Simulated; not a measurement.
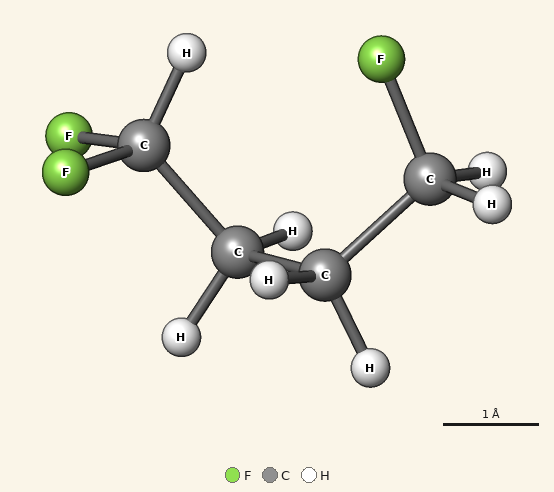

**Figure 1.** The structure (ball-and-stick view, seen at a tilt).

## Run report: C$_{4}$H$_{7}$F$_{3}$, single-point calculation

System: C$_{4}$H$_{7}$F$_{3}$, SMILES FCCCC(F)F.
Method: RKS r2SCAN0-D4/def2-TZVPP.

The geometry comes from this level: PBE0-D4/def2-TZVP.

### The input
```yaml
crystal:
  periodic: [false, false, false]
  atoms:
    - {symbol: F, position_ang: [-0.227400, 0.916046, -1.844070]}
    - {symbol: C, position_ang: [-0.636716, -0.378260, -1.552909]}
    - {symbol: C, position_ang: [0.113692, -0.928690, -0.367462]}
    - {symbol: C, position_ang: [-0.136940, -0.196731, 0.944569]}
    - {symbol: C, position_ang: [0.562674, 1.132888, 1.058123]}
    - {symbol: F, position_ang: [0.295656, 1.677136, 2.277066]}
    - {symbol: F, position_ang: [1.911283, 0.955598, 0.990061]}
    - {symbol: H, position_ang: [-0.457542, -0.984546, -2.445197]}
    - {symbol: H, position_ang: [-1.714332, -0.340809, -1.359966]}
    - {symbol: H, position_ang: [1.184590, -0.946288, -0.588905]}
    - {symbol: H, position_ang: [-0.197335, -1.972377, -0.254226]}
    - {symbol: H, position_ang: [0.212178, -0.801078, 1.786582]}
    - {symbol: H, position_ang: [-1.207426, -0.023289, 1.091746]}
    - {symbol: H, position_ang: [0.284719, 1.861100, 0.293589]}
basis:
  gaussian: {orbitals: def2-TZVPP}
hamiltonian: {xc: {name: r2SCAN0}, dispersion: d4}
output: {orbitals: {seedname: orbitals}}
```

Run as:
```bash
dft run in.yaml --threads 4 --pin off --events-out ev --progress --plain --max-ram 11315MiB
```

### What the program printed
```
Functional definition: r2SCAN0
  name "r2SCAN0"
  cite "Bursch, Neugebauer, Ehlert & Grimme, J. Chem. Phys. 156, 134105 (2022) doi:10.1063/5.0086040"
  cite "Furness, Kaplan, Ning, Perdew & Sun, J. Phys. Chem. Lett. 11, 8208 (2020) doi:10.1021/acs.jpclett.0c02405"
  cite "Furness, Kaplan, Ning, Perdew & Sun, J. Phys. Chem. Lett. 11, 9248 (2020) doi:10.1021/acs.jpclett.0c03077"
  parent r2scan
  parameter a = 0.25
  parameter k0 = 0.174
  parameter k1 = 0.065
  parameter a1 = 4.9479
  exchange = (1 - a)*r2scan_x(k0 = k0, k1 = k1, a1 = a1) + a*exact_x
  correlation = r2scan_c
1601 factors; their error is unknown
mean field evaluation 1: about -12404.8857 eV, gradient 5.5e1 eV
mean field evaluation 2: about -12405.0036 eV, gradient 5.3e1 eV
mean field evaluation 4: about -12410.9168 eV, gradient 1.5e0 eV
mean field evaluation 8: about -12410.9242 eV, gradient 3.4e-2 eV
mean field evaluation 16: about -12410.9306 eV, gradient 3.3e-4 eV
mean field -12410.93064664 eV, -456.0932888332 hartree, gradient 1.9e-5 eV, S^2 0.000000; 0 other end points of the search recorded, 0 dependent functions left out
reference -12410.93065522 eV, -456.0932891484 hartree; 29, 29 occupied and 286, 286 virtual orbitals, 1601 factors
Total energy: -12411.00665922 eV, -456.0960822439 hartree
```

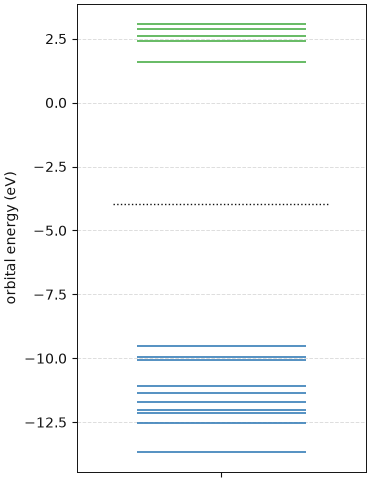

**Figure 2.** Orbital energies near the frontier; the dotted line parts filled from empty levels, and levels within 0.02 eV of each other stand side by side. Highest filled −9.52 eV, lowest empty 1.59 eV, 11.11 eV apart.

### Results in brief

```csv
quantity,value
outcome,converged
total energy,−12411.0067 eV
mean-field energy,−12410.9307 eV
dispersion energy,−0.0760 eV
SCF solution under orbital rotations,stable
HOMO,−9.52 eV
LUMO,1.59 eV
hardware,"4 threads of Arm Neoverse V2, 23 GiB of memory available, shared host"
wall time,8 s (CPU time 29 s)
peak memory,0.95 GiB
```
